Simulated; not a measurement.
# CH9Al2NSi: inputs that go wrong

Aim: try 3 inputs for CH9Al2NSi as typed, read how each ends, and find what has to change.

Computed with an electronic-structure code, Gaussian basis. Level: the settings change from run to run.

1 further run of the same task is left out (it didn't finish). Runs told in other sessions of the task aren't counted.

## Step 1: The geometry

An earlier PBE0-D4 in a triple-zeta def2 set relaxation fixed the geometry.

14 atoms, charge 0, spin multiplicity 1.

Atoms are counted from 1 here; the program's logs count them from 0.

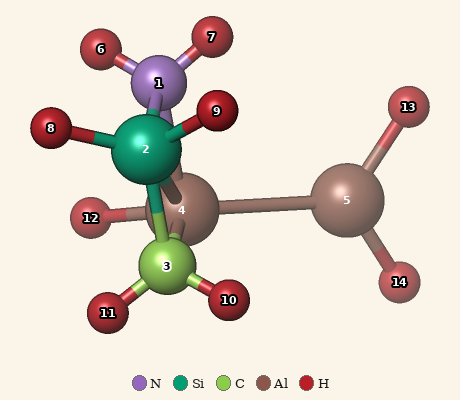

The geometry (nitrogen purple, silicon teal, carbon green, aluminium brown, hydrogen red); atoms are numbered from 1 in the order of the file.

## Step 2: Try 1

Contents of in.yaml:

```yaml
crystal:
  periodic: [false, false, false]
  atoms:
    - {symbol: N, position_ang: [-1.147290, 0.646816, 0.622452]}
    - {symbol: Si, position_ang: [0.341423, 0.653097, 1.678341]}
    - {symbol: C, position_ang: [1.249739, -0.704004, 0.857498]}
    - {symbol: Al, position_ang: [-0.302730, -0.948940, -0.438973]}
    - {symbol: Al, position_ang: [-0.028006, -0.170269, -2.895893]}
    - {symbol: H, position_ang: [-2.014463, 0.405709, 1.087898]}
    - {symbol: H, position_ang: [-1.311705, 1.492646, 0.089383]}
    - {symbol: H, position_ang: [-0.144968, 0.422719, 3.063774]}
    - {symbol: H, position_ang: [0.906297, 2.023781, 1.562504]}
    - {symbol: H, position_ang: [2.195669, -0.398197, 0.409264]}
    - {symbol: H, position_ang: [1.420524, -1.574875, 1.492524]}
    - {symbol: H, position_ang: [-1.289170, -2.154747, -0.057460]}
    - {symbol: H, position_ang: [-0.543523, 1.281238, -3.363790]}
    - {symbol: H, position_ang: [0.655304, -1.004175, -4.078722]}
basis:
  gaussian: {orbitals: def2-mTZVP}
hamiltonian: {xc: {name: CCSD(T)}, pseudopotentials: {relativity: scalar}}
scf: {lower_state_search: off}
output: {forces: true}
```

Started as:

```sh
$ dft run in.yaml --threads 4 --pin off --events-out ev --progress --plain --max-ram 10444MiB
```

The program printed:

```text
Error: YAML parse error: error: line 20 column 19: hamiltonian.xc: no functional is named "CCSD(T)"; the names, which are not case-sensitive, are SVWN5, SPW92, PBE, PBE0, PBEsol, revPBE, revPBE0, RPBE, rPW86-PBE, HSE06, wPBEh, LC-wPBE, HISS, HF, BLYP, B3LYP, B3LYP5, BHLYP, CAM-B3LYP, r2SCAN, r2SCANh, r2SCAN0, r2SCAN50, B97, wB97, wB97X, wB97X-V, B97M-V, wB97M-V, B2PLYP, B2GP-PLYP, PBE0-DH, PBE-QIDH
  --> <input>:20:19
   |
18 | basis:
19 |   gaussian: {orbitals: def2-mTZVP}
20 | hamiltonian: {xc: {name: CCSD(T)}, pseudopotentials: {relativity: scalar}}
   |                   ^ hamiltonian.xc: no functional is named "CCSD(T)"; the names, which are not case-sensitive, are SVWN5, SPW92, PBE, PBE0, PBEsol, revPBE, revPBE0, RPBE, rPW86-PBE, HSE06, wPBEh, LC-wPBE, HISS, HF, BLYP, B3LYP, B3LYP5, BHLYP, CAM-B3LYP, r2SCAN, r2SCANh, r2SCAN0, r2SCAN50, B97, wB97, wB97X, wB97X-V, B97M-V, wB97M-V, B2PLYP, B2GP-PLYP, PBE0-DH, PBE-QIDH
21 | scf: {lower_state_search: off}
22 | output: {forces: true}
   |
```

It took 0.05 s on 4 threads of Arm Neoverse N1, shared host.

Diagnosis: Refused before any calculation. The method's name isn't one that the program takes here. To mend it, set xc to hf, put the coupled-cluster method under correlation, and drop any dispersion key.

## Step 3: Try 2

Contents of in.yaml:

```yaml
crystal:
  periodic: [false, false, false]
  atoms:
    - {symbol: N, position_ang: [-1.055507, 0.595071, 0.572656]}
    - {symbol: Si, position_ang: [0.314109, 0.600849, 1.544074]}
    - {symbol: C, position_ang: [1.149760, -0.647684, 0.788898]}
    - {symbol: Al, position_ang: [-0.278512, -0.873025, -0.403855]}
    - {symbol: Al, position_ang: [-0.025765, -0.156647, -2.664222]}
    - {symbol: H, position_ang: [-1.853306, 0.373253, 1.000867]}
    - {symbol: H, position_ang: [-1.206768, 1.373234, 0.082233]}
    - {symbol: H, position_ang: [-0.133371, 0.388902, 2.818672]}
    - {symbol: H, position_ang: [0.833793, 1.861879, 1.437504]}
    - {symbol: H, position_ang: [2.020015, -0.366341, 0.376523]}
    - {symbol: H, position_ang: [1.306883, -1.448885, 1.373122]}
    - {symbol: H, position_ang: [-1.186036, -1.982367, -0.052863]}
    - {symbol: H, position_ang: [-0.500041, 1.178739, -3.094687]}
    - {symbol: H, position_ang: [0.602880, -0.923841, -3.752424]}
basis:
  gaussian: {orbitals: cc-pVDZ, final_grid: {core_spheres: 5, valence_spheres: 4, degree: 11}}
total_charge: -3
magnetization: {spin_polarized: true, initial_magnetization: 1}
hamiltonian: {xc: {name: RPBE}}
scf: {lower_state_search: off}
output: {forces: true}
```

Launched as before.

The program printed:

```text
Functional definition: RPBE
  name "RPBE"
  cite "Hammer, Hansen & Nørskov, Phys. Rev. B 59, 7413 (1999) doi:10.1103/PhysRevB.59.7413"
  cite "Perdew, Burke & Ernzerhof, Phys. Rev. Lett. 77, 3865 (1996) doi:10.1103/PhysRevLett.77.3865"
  parameter kappa = 0.804
  parameter beta = 0.06672455060314922
  exchange = rpbe_x(kappa = kappa, mu = beta*pi^2/3)
  correlation = pbe_c(beta = beta)
these checks for a lower state are left out or cut short: stability, starts, cluster_reference, orbital_swaps, neighbouring_geometries, increment
1644 factors; their error is unknown
mean field evaluation 1: about -23706.4434 eV, gradient 4.0e1 eV
mean field evaluation 2: about -23499.5568 eV, gradient 1.2e2 eV
mean field evaluation 4: about -23721.9426 eV, gradient 2.0e1 eV
mean field evaluation 8: about -23726.2916 eV, gradient 5.9e-1 eV
mean field evaluation 16: about -23726.2227 eV, gradient 1.3e-2 eV
mean field -23726.22270634 eV, -871.9226022466 hartree, gradient 8.7e-6 eV, S^2 0.758715; 0 other end points of the search recorded, 0 dependent functions left out
the calculation of the forces begins
reference -23726.22273748 eV, -871.9226033909 hartree; 33, 32 occupied and 94, 95 virtual orbitals, 1644 factors
Total energy: -23726.22273748 eV, -871.9226033909 hartree
Atom 0 at    -1.055507     0.595071     0.572656 Å, force     0.524561    -1.141154    -1.080684 eV/Å
Atom 1 at     0.314109     0.600849     1.544074 Å, force     2.276418     2.004837     2.921963 eV/Å
Atom 2 at     1.149760    -0.647684     0.788898 Å, force     0.903099    -1.774540    -0.572462 eV/Å
Atom 3 at    -0.278512    -0.873025    -0.403855 Å, force    -0.136202    -0.727174    -3.864358 eV/Å
Atom 4 at    -0.025765    -0.156647    -2.664222 Å, force    -0.438308    -0.498198     1.028172 eV/Å
Atom 5 at    -1.853306     0.373253     1.000867 Å, force    -5.390789    -1.687758     2.885187 eV/Å
Atom 6 at    -1.206768     1.373234     0.082233 Å, force    -0.681220     4.674359    -3.310446 eV/Å
Atom 7 at    -0.133371     0.388902     2.818672 Å, force    -1.581075    -0.608734     3.666378 eV/Å
Atom 8 at     0.833793     1.861879     1.437504 Å, force     1.243202     3.628761    -0.213998 eV/Å
Atom 9 at     2.020015    -0.366341     0.376523 Å, force     3.752723     1.219611    -1.987713 eV/Å
Atom 10 at     1.306883    -1.448885     1.373122 Å, force     0.703663    -3.846414     2.882851 eV/Å
Atom 11 at    -1.186036    -1.982367    -0.052863 Å, force    -1.655810    -2.469168     1.246581 eV/Å
Atom 12 at    -0.500041     1.178739    -3.094687 Å, force    -0.832067     2.699368    -1.102414 eV/Å
Atom 13 at     0.602880    -0.923841    -3.752424 Å, force     1.311804    -1.473796    -2.499057 eV/Å
Dipole moment:    -0.008870     0.506474     3.123826 e Å
Checks for a lower state left out: stability, starts, cluster_reference, orbital_swaps, neighbouring_geometries, increment
```

It took 2 s on 4 threads of Arm Neoverse N1, shared host.

Diagnosis: It ended without an error, which proves nothing about the input. The charge is far from anything that the molecule holds. The typed spin has to follow the charge. Its coordinates are also moved off the relaxed structure (shortest distance 0.93 Å, against 1.01 Å), and have to be restored too. It asks for charge -3; the species has 0. Its energy belongs to another ion. Cure: type the charge that the molecule really has.

## Step 4: Try 3

Contents of in.yaml:

```yaml
crystal:
  periodic: [false, false, false]
  atoms:
    - {symbol: N, position_ang: [-0.608477, 0.483506, 0.249958]}
    - {symbol: Si, position_ang: [0.290862, 0.424307, 1.119727]}
    - {symbol: C, position_ang: [0.722010, -0.425255, 0.460440]}
    - {symbol: Al, position_ang: [-0.124219, -0.597305, -0.245326]}
    - {symbol: Al, position_ang: [-0.008270, -0.340792, -1.700331]}
    - {symbol: H, position_ang: [-1.377602, 0.200915, 0.762802]}
    - {symbol: H, position_ang: [-0.809109, 1.048739, -0.179799]}
    - {symbol: H, position_ang: [-0.092496, 0.201310, 2.184521]}
    - {symbol: H, position_ang: [0.735781, 1.285799, 0.966572]}
    - {symbol: H, position_ang: [1.385330, -0.066628, 0.410544]}
    - {symbol: H, position_ang: [0.956156, -0.833699, 0.928783]}
    - {symbol: H, position_ang: [-0.691263, -1.346329, 0.058691]}
    - {symbol: H, position_ang: [-0.442738, 0.824000, -2.274196]}
    - {symbol: H, position_ang: [0.435857, -0.587710, -2.825392]}
basis:
  gaussian: {orbitals: aug-cc-pVDZ, fitting: {mean_field: cc-pVTZ-jkfit}}
hamiltonian: {xc: {name: CAM-B3LYP}}
output: {forces: true}
```

Same command.

The program printed:

```text
Functional definition: CAM-B3LYP
  name "CAM-B3LYP"
  cite "Yanai, Tew & Handy, Chem. Phys. Lett. 393, 51 (2004) doi:10.1016/j.cplett.2004.06.011"
  cite "Iikura, Tsuneda, Yanai & Hirao, J. Chem. Phys. 115, 3540 (2001) doi:10.1063/1.1383587"
  cite "Becke, Phys. Rev. A 38, 3098 (1988) doi:10.1103/PhysRevA.38.3098"
  cite "Lee, Yang & Parr, Phys. Rev. B 37, 785 (1988) doi:10.1103/PhysRevB.37.785"
  cite "Vosko, Wilk & Nusair, Can. J. Phys. 58, 1200 (1980) doi:10.1139/p80-159"
  parameter alpha = 0.19
  parameter beta = 0.46
  parameter omega = 0.33/bohr
  parameter ac = 0.81
  # Exact exchange under (alpha + beta erf(omega r))/r, Becke's under what is left of 1/r.
  exchange = (1 - alpha - beta)*b88_x + beta*b88_x_sr(omega) + alpha*exact_x + beta*exact_x_lr(omega)
  correlation = (1 - ac)*vwn5_c + ac*lyp_c
791 factors; integrals over basis functions are off by at most 2.0e-1 eV
791 factors; integrals over basis functions are off by at most 1.5e-2 eV
mean field evaluation 1: about -23589.2711 eV, gradient 1.6e2 eV
mean field evaluation 2: about -23427.9017 eV, gradient 2.7e2 eV
mean field evaluation 4: about -23634.9209 eV, gradient 1.2e1 eV
mean field evaluation 8: about -23635.2725 eV, gradient 2.8e-1 eV
mean field evaluation 16: about -23635.2756 eV, gradient 1.5e-3 eV
mean field -23635.27555015 eV, -868.5803559029 hartree, gradient 7.4e-5 eV, S^2 0.000000; 0 other end points of the search recorded, 0 dependent functions left out
the calculation of the forces begins
reference -23635.27575521 eV, -868.5803634388 hartree; 31, 31 occupied and 177, 177 virtual orbitals, 791 factors
Total energy: -23635.27575521 eV, -868.5803634388 hartree
Atom 0 at    -0.608477     0.483506     0.249958 Å, force   -52.048418    24.110217     2.046313 eV/Å
Atom 1 at     0.290862     0.424307     1.119727 Å, force    -3.922998    33.806952    69.110175 eV/Å
Atom 2 at     0.722010    -0.425255     0.460440 Å, force    61.185023   -25.304931   -18.861703 eV/Å
Atom 3 at    -0.124219    -0.597305    -0.245326 Å, force   -36.063772   -40.049979   -45.482176 eV/Å
Atom 4 at    -0.008270    -0.340792    -1.700331 Å, force     1.163213     3.163553   -32.831508 eV/Å
Atom 5 at    -1.377602     0.200915     0.762802 Å, force    -3.717492    -0.427804     0.433344 eV/Å
Atom 6 at    -0.809109     1.048739    -0.179799 Å, force    -9.819807    25.253885   -17.745792 eV/Å
Atom 7 at    -0.092496     0.201310     2.184521 Å, force    -4.285287    -2.331372    12.754452 eV/Å
Atom 8 at     0.735781     1.285799     0.966572 Å, force    15.186143    28.329452    -2.535382 eV/Å
Atom 9 at     1.385330    -0.066628     0.410544 Å, force    27.942404    13.145711    -4.033936 eV/Å
Atom 10 at     0.956156    -0.833699     0.928783 Å, force    20.132811   -37.960200    37.391490 eV/Å
Atom 11 at    -0.691263    -1.346329     0.058691 Å, force   -18.861984   -24.584548    10.186537 eV/Å
Atom 12 at    -0.442738     0.824000    -2.274196 Å, force    -1.565637     5.218800    -0.965638 eV/Å
Atom 13 at     0.435857    -0.587710    -2.825392 Å, force     4.675800    -2.369737    -9.466176 eV/Å
Dipole moment:     0.096444     0.526345     1.175593 e Å
```

It took 10 s on 4 threads of Arm Neoverse N1, shared host.

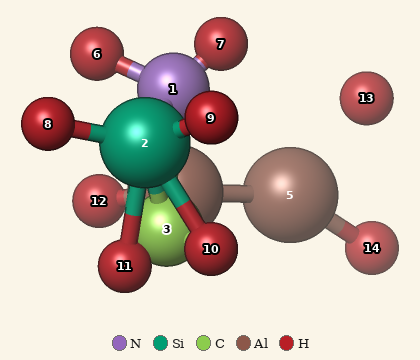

The geometry of this input.

Diagnosis: It ended without an error, which proves nothing about the input. The geometry is squeezed well below its size. The shortest distance is 0.66 Å (C3–H11), against 1.01 Å in the relaxed molecule. Its coordinates are also moved off the relaxed structure (shortest distance 0.66 Å, against 1.01 Å), and have to be restored too. Its energy is no property of the relaxed molecule. To mend it, use the relaxed coordinates.

## Step 5: Summary

```csv
try,level,ended,cause,time
1,CCSD(T)/def2-mTZVP,refused,the method's name isn't one that the program takes here,0.05 s
2,RPBE/cc-pVDZ,converged,the charge is far from anything that the molecule holds,2 s
3,CAM-B3LYP/aug-cc-pVDZ,converged,the geometry is squeezed well below its size,10 s
```

In words: 1 refused, 2 converged. A refusal costs next to no computing time. The dangerous case is the input that converges on a wrong geometry, charge, spin, basis or grid: often only a look at the input shows it.
